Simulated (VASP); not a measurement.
# BiRu: structure and properties in VASP, part 2 of 4

Wanted: the relaxed cell of BiRu and its properties. The cell is invented: it takes the structure of COD entry 1538201, LuPd (space group 221 there), with all of its atoms replaced by other elements, volume scaled by an estimate. It may not be a known or stable phase.

VASP 6.6.1; PBE with D3; plane waves and PAW (Bi_d, Ru_pv); invented cell.

Still holding for the runs below: This run has no spin polarisation. Its electron count is odd, so without a moment it is a metal by construction. The k-mesh is coarse for a metal.

So far. Step 2 (Rough relaxation of the start cell): It ends with forces that vanish by symmetry and a pressure of -0.16 GPa. The relaxed cell has a = 3.351 Å (conventional setting).

## 3. Full relaxation (PBE + D3)

Properties are meant for the cell that this level of theory prefers, so cell and atoms are relaxed first (ISIF = 3) until forces and stress are small; EDIFFG sets the threshold.

Contents of INCAR:

```
SYSTEM = BiRu
PREC = Accurate
ENCUT = 400
EDIFF = 1E-06
NELM = 100
ISMEAR = 0
SIGMA = 0.05
LREAL = .FALSE.
ALGO = Normal
GGA = PE
IVDW = 11
NBANDS = 20
LORBIT = 11
LWAVE = .FALSE.
LCHARG = .FALSE.
IBRION = 2
NSW = 60
ISIF = 3
EDIFFG = -0.01
```

Contents of POSCAR:

```
BiRu
1.0
    3.3512184691      0.0000000000      0.0000000000
    0.0000000000      3.3512184691      0.0000000000
    0.0000000000      0.0000000000      3.3512184691
Bi Ru
1 1
Direct
    0.0000000000      0.0000000000      0.0000000000
    0.5000000000      0.5000000000      0.5000000000
```

Contents of KPOINTS:

```
Automatic mesh
0
Gamma
8 8 8
0 0 0
```

The projector-augmented-wave data sets are Bi_d and Ru_pv (PBE family, release 64).

The run is started by

```console
> mpirun -np 1 vasp_std
```

Log:

```text
[... set-up lines as in an earlier step ...]
 entering main loop
       N       E                     dE             d eps       ncg     rms          rms(c)
DAV:   1     0.268637674692E+03    0.26864E+03   -0.14026E+04  1464   0.152E+03
DAV:   2     0.255676408698E+01   -0.26608E+03   -0.25856E+03  1436   0.443E+02
DAV:   3    -0.118223929049E+02   -0.14379E+02   -0.14096E+02  1584   0.111E+02
DAV:   4    -0.121956719477E+02   -0.37328E+00   -0.37259E+00  1612   0.181E+01
DAV:   5    -0.122119843362E+02   -0.16312E-01   -0.16311E-01  1904   0.372E+00    0.678E+00
DAV:   6    -0.120797417374E+02    0.13224E+00   -0.96607E-01  1500   0.776E+00    0.272E+00
DAV:   7    -0.120341621667E+02    0.45580E-01   -0.28684E-01  1692   0.419E+00    0.225E+00
DAV:   8    -0.120195658884E+02    0.14596E-01   -0.68781E-02  1556   0.251E+00    0.249E-01
DAV:   9    -0.120188679975E+02    0.69789E-03   -0.30561E-03  1716   0.735E-01    0.336E-02
DAV:  10    -0.120188722892E+02   -0.42917E-05   -0.57505E-05  1800   0.662E-02    0.205E-02
DAV:  11    -0.120188742433E+02   -0.19541E-05   -0.54669E-06  1700   0.263E-02    0.286E-03
DAV:  12    -0.120188741783E+02    0.64978E-07   -0.19600E-07   856   0.531E-03
   1 F= -.12907985E+02 E0= -.12904969E+02  d E =-.129080E+02
 curvature:   0.00 expect dE= 0.000E+00 dE for cont linesearch  0.000E+00
 trial: gam= 0.00000 g(F)=  0.000E+00 g(S)=  0.503E-02 ort = 0.000E+00 (trialstep = 0.100E+01)
 search vector abs. value=  0.503E-02
 bond charge predicted
       N       E                     dE             d eps       ncg     rms          rms(c)
DAV:   1    -0.122357481742E+02   -0.21687E+00   -0.36617E+00  1608   0.267E+01    0.315E+00
DAV:   2    -0.121058403320E+02    0.12991E+00   -0.15880E+00  1452   0.981E+00    0.162E+00
DAV:   3    -0.120412540727E+02    0.64586E-01   -0.25769E-01  1624   0.429E+00    0.455E-01
DAV:   4    -0.120370898726E+02    0.41642E-02   -0.27972E-02  1820   0.213E+00    0.105E-01
DAV:   5    -0.120371532692E+02   -0.63397E-04   -0.71703E-04  1528   0.283E-01    0.652E-02
DAV:   6    -0.120371609566E+02   -0.76874E-05   -0.26241E-04  1664   0.114E-01    0.970E-03
DAV:   7    -0.120371624275E+02   -0.14709E-05   -0.21451E-05  1708   0.415E-02    0.929E-03
DAV:   8    -0.120371612560E+02    0.11715E-05   -0.56491E-06  1280   0.163E-02    0.149E-03
DAV:   9    -0.120371611833E+02    0.72639E-07   -0.26730E-07   768   0.414E-03
   2 F= -.12906626E+02 E0= -.12903582E+02  d E =0.135885E-02
 trial-energy change:    0.001359  1 .order    0.001337   -0.005026    0.007700
 step:   0.3925(harm=  0.3949)  dis= 0.00000  next Energy=   -12.908970 (dE=-0.985E-03)
 bond charge predicted
       N       E                     dE             d eps       ncg     rms          rms(c)
DAV:   1    -0.120995718226E+02   -0.62411E-01   -0.13221E+00  1600   0.157E+01    0.197E+00
DAV:   2    -0.120518488714E+02    0.47723E-01   -0.52679E-01  1452   0.584E+00    0.100E+00
DAV:   3    -0.120293167781E+02    0.22532E-01   -0.10018E-01  1632   0.264E+00    0.280E-01
DAV:   4    -0.120276191685E+02    0.16976E-02   -0.11348E-02  1820   0.132E+00    0.971E-02
DAV:   5    -0.120276278919E+02   -0.87234E-05   -0.36556E-04  1456   0.170E-01    0.319E-02
DAV:   6    -0.120276582070E+02   -0.30315E-04   -0.50787E-05  1636   0.496E-02    0.538E-03
DAV:   7    -0.120276579995E+02    0.20748E-06   -0.44264E-06  1728   0.209E-02
   3 F= -.12908988E+02 E0= -.12905970E+02  d E =-.100267E-02
 curvature:  -0.20 expect dE=-0.513E-07 dE for cont linesearch -0.513E-07
 trial: gam= 0.00000 g(F)=  0.704E-64 g(S)=  0.260E-06 ort =-0.361E-04 (trialstep = 0.878E+00)
 search vector abs. value=  0.260E-06
 reached required accuracy - stopping structural energy minimisation
```

Run time: 46 s. Hardware: 1 MPI rank of AMD EPYC 7R43, shared host; peak memory 0.12 GiB.

OUTCAR, selected parts (step 3):

```text
  LATTYP: Found a simple cubic cell.
 ALAT       =     3.3512184691

The static configuration has the point symmetry O_h .

 Found     35 irreducible k-points:

   k-points           NKPTS =     35   k-points in BZ     NKDIM =     35   number of bands    NBANDS=     20

   dimension x,y,z NGX =    24 NGY =   24 NGZ =   24
   dimension x,y,z NGXF=    48 NGYF=   48 NGZF=   48

   ENCUT  =  400.0 eV  29.40 Ry    5.42 a.u.   5.46  5.46  5.46*2*pi/ulx,y,z

   NELECT =      29.0000    total number of electrons

 Edisp (eV)   -0.86947

 E-fermi :  11.6604

 k-point     1 :       0.0000    0.0000    0.0000
  band No.  band energies     occupation
    ...
     10       8.5990      2.00000
     11       8.5990      2.00000
     12      10.8391      2.00000
     13      10.8391      2.00000
     14      10.8391      2.00000
     15      12.8212      0.00000
     16      12.8212      0.00000
     17      12.8212      0.00000
     18      15.9715      0.00000
     19      21.1031      0.00000
    ...

 k-point     2 :       0.1250    0.0000    0.0000
  band No.  band energies     occupation
    ...
     11       8.6225      2.00000
     12      10.3412      2.00000
     13      10.3412      2.00000
     14      10.8284      2.00000
     15      11.6280      1.63999
     16      13.5779      0.00000
     17      13.5779      0.00000
     18      17.1273      0.00000
     19      20.7661      0.00000
     20      21.8798      0.00000

 Edisp (eV)   -0.88133

  Total      -0.00190    -0.00190    -0.00190    -0.00000     0.00000    -0.00000
  in kB      -0.08008    -0.08008    -0.08008    -0.00000     0.00000    -0.00000
  external pressure =       -0.08 kB  Pullay stress =        0.00 kB

  energy-cutoff  :      400.00
  volume of cell :       37.92
      direct lattice vectors                 reciprocal lattice vectors
     3.359579717  0.000000000 -0.000000000     0.297656280 -0.000000000 -0.000000000
     0.000000000  3.359579717 -0.000000000    -0.000000000  0.297656280 -0.000000000
     0.000000000  0.000000000  3.359579717     0.000000000  0.000000000  0.297656280

 POSITION                                       TOTAL-FORCE (eV/Angst)
 -----------------------------------------------------------------------------------
      0.00000      0.00000      0.00000        -0.000000     -0.000000      0.000000
      1.67979      1.67979      1.67979         0.000000      0.000000      0.000000
 -----------------------------------------------------------------------------------
    total drift:                                0.000000      0.000000     -0.000000

  FREE ENERGIE OF THE ION-ELECTRON SYSTEM (eV)
  ---------------------------------------------------
  free  energy   TOTEN  =       -12.9089880059 eV

  energy  without entropy=      -12.9029523974  energy(sigma->0) =      -12.90597020

 total charge
# of ion       s       p       d       tot
------------------------------------------
    1        1.490   1.410  10.004  12.904
    2        0.247   6.142   6.187  12.576
--------------------------------------------------
tot          1.738   7.552  16.191  25.480

[... 2 parts as in an earlier step ...]

[... 7 further parts left out ...]
```

CONTCAR:

```
BiRu
   1.00000000000000
     3.3595797167095558    0.0000000000000000   -0.0000000000000000
     0.0000000000000000    3.3595797167095558   -0.0000000000000000
     0.0000000000000000    0.0000000000000000    3.3595797167095558
  Bi              Ru
     1     1
Direct
     0.0000000000000000    0.0000000000000000    0.0000000000000000
     0.5000000000000000    0.5000000000000000    0.5000000000000000
```

Step by step:

```csv
step,energy less that of the first step (eV),largest force (eV/Å),pressure (GPa),volume (Å³)
1,0.0000,0.0000,1.12,37.64
2,0.0014,0.0000,-1.69,38.36
3,-0.0010,0.0000,-0.01,37.92
```

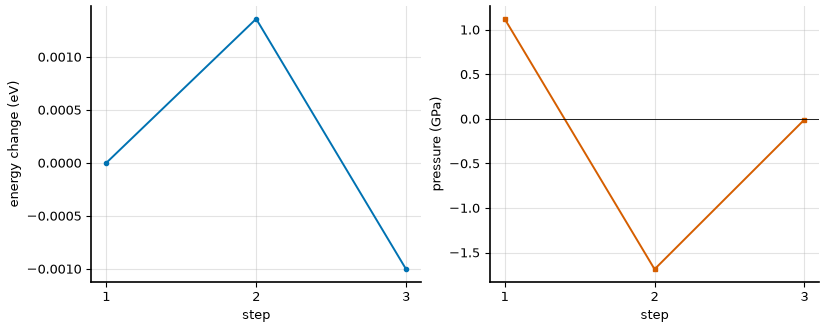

Energy and pressure along the relaxation.

```csv
"conventional cell, symmetrised",before,after,change
a (Å),3.351,3.360,+0.2 %
b (Å),3.351,3.360,+0.2 %
c (Å),3.351,3.360,+0.2 %
volume (Å³/atom),18.82,18.96,+0.8 %
```

The relaxed structure:

```cif
data_structure
_symmetry_space_group_name_H-M 'P 1'
_symmetry_Int_Tables_number 1
_cell_length_a 3.3596
_cell_length_b 3.3596
_cell_length_c 3.3596
_cell_angle_alpha 90.000
_cell_angle_beta 90.000
_cell_angle_gamma 90.000
_cell_volume 37.92
loop_
_atom_site_label
_atom_site_type_symbol
_atom_site_fract_x
_atom_site_fract_y
_atom_site_fract_z
_atom_site_occupancy
Bi1 Bi 0.00000 0.00000 0.00000 1
Ru2 Ru 0.50000 0.50000 0.50000 1
```

Numbers from this step:

- irreducible k-points: 35
- Fermi energy: 11.66 eV
- pressure: -0.008008 GPa
- SCF cycles over all ionic steps: 28

It ends with forces that vanish by symmetry and a pressure of -0.01 GPa.

## 4. Density, ELF and potential (PBE + D3)

A single point on the relaxed cell gives a clean self-consistent state, with density, ELF and potential written out.

INCAR, as its differences from that of step 3:

```diff
@@ -14,6 +14,5 @@
 LWAVE = .FALSE.
-LCHARG = .FALSE.
-IBRION = 2
-NSW = 60
-ISIF = 3
-EDIFFG = -0.01
+LCHARG = .TRUE.
+ISIF = 2
+LELF = .TRUE.
+LVHAR = .TRUE.
```

Contents of POSCAR:

```
BiRu
1.0
    3.3595797167      0.0000000000      0.0000000000
    0.0000000000      3.3595797167      0.0000000000
    0.0000000000      0.0000000000      3.3595797167
Bi Ru
1 1
Direct
    0.0000000000      0.0000000000      0.0000000000
    0.5000000000      0.5000000000      0.5000000000
```

KPOINTS is that of step 3.

The run is started by

```console
> mpirun -np 1 vasp_std
```

Log:

```text
[... set-up lines as in an earlier step ...]
 entering main loop
       N       E                     dE             d eps       ncg     rms          rms(c)
DAV:   1     0.266753603021E+03    0.26675E+03   -0.14210E+04  1432   0.152E+03
DAV:   2     0.170878706841E+01   -0.26504E+03   -0.25839E+03  1456   0.437E+02
DAV:   3    -0.118569304306E+02   -0.13566E+02   -0.13317E+02  1616   0.109E+02
DAV:   4    -0.122062690455E+02   -0.34934E+00   -0.34896E+00  1612   0.176E+01
DAV:   5    -0.122213427916E+02   -0.15074E-01   -0.15072E-01  1956   0.346E+00    0.664E+00
DAV:   6    -0.120897326865E+02    0.13161E+00   -0.98146E-01  1520   0.778E+00    0.265E+00
DAV:   7    -0.120431515136E+02    0.46581E-01   -0.28639E-01  1688   0.416E+00    0.219E+00
DAV:   8    -0.120289763506E+02    0.14175E-01   -0.67344E-02  1564   0.249E+00    0.245E-01
DAV:   9    -0.120282889563E+02    0.68739E-03   -0.29391E-03  1704   0.725E-01    0.325E-02
DAV:  10    -0.120282950858E+02   -0.61295E-05   -0.51048E-05  1784   0.636E-02    0.199E-02
DAV:  11    -0.120282972515E+02   -0.21657E-05   -0.51230E-06  1648   0.252E-02    0.273E-03
DAV:  12    -0.120282972559E+02   -0.43983E-08   -0.33119E-07   872   0.749E-03
   1 F= -.12909627E+02 E0= -.12906608E+02  d E =-.603808E-02
```

The job ended after 16 s (1 MPI rank; peak memory 0.12 GiB).

Parts of OUTCAR (step 4):

```text
  LATTYP: Found a simple cubic cell.
 ALAT       =     3.3595797167

The static configuration has the point symmetry O_h .

 Found     35 irreducible k-points:

   ENCUT  =  400.0 eV  29.40 Ry    5.42 a.u.   5.48  5.48  5.48*2*pi/ulx,y,z

   NELECT =      29.0000    total number of electrons

 E-fermi :  11.6601

 k-point     1 :       0.0000    0.0000    0.0000
  band No.  band energies     occupation
    ...
     10       8.5986      2.00000
     11       8.5986      2.00000
     12      10.8386      2.00000
     13      10.8386      2.00000
     14      10.8386      2.00000
     15      12.8213      0.00000
     16      12.8213      0.00000
     17      12.8213      0.00000
     18      15.9716      0.00000
     19      21.1027      0.00000
    ...

 k-point     2 :       0.1250    0.0000    0.0000
  band No.  band energies     occupation
    ...
     11       8.6222      2.00000
     12      10.3409      2.00000
     13      10.3409      2.00000
     14      10.8280      2.00000
     15      11.6281      1.63478
     16      13.5779      0.00000
     17      13.5779      0.00000
     18      17.1274      0.00000
     19      20.7661      0.00000
     20      21.8798      0.00000

 Edisp (eV)   -0.88133

  Total      -0.00218    -0.00218    -0.00218     0.00000     0.00000    -0.00000
  in kB      -0.09205    -0.09205    -0.09205     0.00000     0.00000    -0.00000
  external pressure =       -0.09 kB  Pullay stress =        0.00 kB

  energy-cutoff  :      400.00
  volume of cell :       37.92
      direct lattice vectors                 reciprocal lattice vectors
     3.359579717  0.000000000  0.000000000     0.297656280  0.000000000  0.000000000
     0.000000000  3.359579717  0.000000000     0.000000000  0.297656280  0.000000000
     0.000000000  0.000000000  3.359579717     0.000000000  0.000000000  0.297656280

 POSITION                                       TOTAL-FORCE (eV/Angst)
 -----------------------------------------------------------------------------------
      0.00000      0.00000      0.00000         0.000000      0.000000      0.000000
      1.67979      1.67979      1.67979         0.000000      0.000000      0.000000
 -----------------------------------------------------------------------------------
    total drift:                                0.000000      0.000000     -0.000000

  FREE ENERGIE OF THE ION-ELECTRON SYSTEM (eV)
  ---------------------------------------------------
  free  energy   TOTEN  =       -12.9096272624 eV

  energy  without entropy=      -12.9035891806  energy(sigma->0) =      -12.90660822

 total charge
# of ion       s       p       d       tot
------------------------------------------
    1        1.490   1.409  10.004  12.904
    2        0.247   6.142   6.187  12.576
--------------------------------------------------
tot          1.737   7.552  16.191  25.480

[... 4 parts as in an earlier step ...]

[... 6 further parts left out ...]
```

This step gave:

```yaml
scf_cycles: 12
pressure: -0.009205 GPa
```

Valence electrons inside each PAW sphere by angular momentum. Sphere charges, by row:

```csv
atom,s (e),p (e),d (e),tot (e)
Bi1,1.49,1.409,10,12.9
Ru2,0.247,6.142,6.187,12.58
```

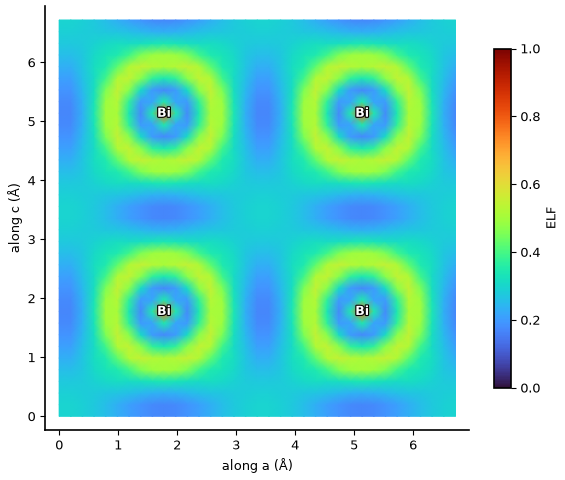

ELF in the ac plane at fractional y = 0.000, with atoms of Bi within 0.2 Å of it. It is the smooth field of the valence electrons, not physical close to the nuclei. The map starts off the cell's origin, so that atoms lie inside it.

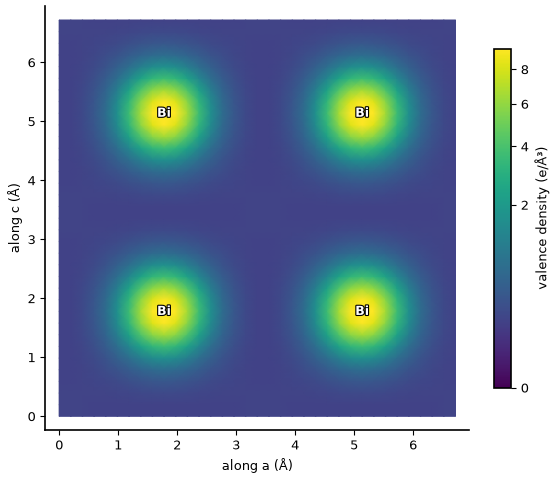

Valence density in the ac plane at fractional y = 0.000, with atoms of Bi within 0.2 Å of it. It is the smooth field of the valence electrons, not physical close to the nuclei. The map starts off the cell's origin, so that atoms lie inside it. The colour scale is stretched toward low values.

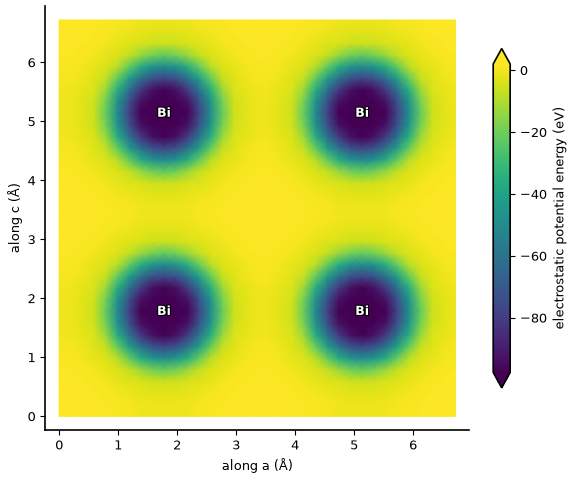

Electrostatic potential energy in the ac plane at fractional y = 0.000, with atoms of Bi within 0.2 Å of it. With pseudopotentials it is smooth inside the atoms' cores, unlike the true potential. The map starts off the cell's origin, so that atoms lie inside it.

In this run the pressure is -0.01 GPa, small enough to go on.

(Part 2 of 4 ends here.)

[Lines on the potential files, build, host, timing and source positions are cut from VASP's logs without a mark.]

[Logs are printed without paths, hosts, clocks, repeated set-up lines and the standing remarks that a program may print on its own settings, such as how far it seeks lower states.]

[Hosts, paths, dates, database ids (printed as entryN), source tags and the programs' standing remarks are cut or masked in the printed files.]

[A measured line is paired with the nearest computed mode of its activity, which favours agreement.]

[In band tables of VASP the shares of atoms and orbitals are scaled to a sum of 1 inside the atoms' spheres.]
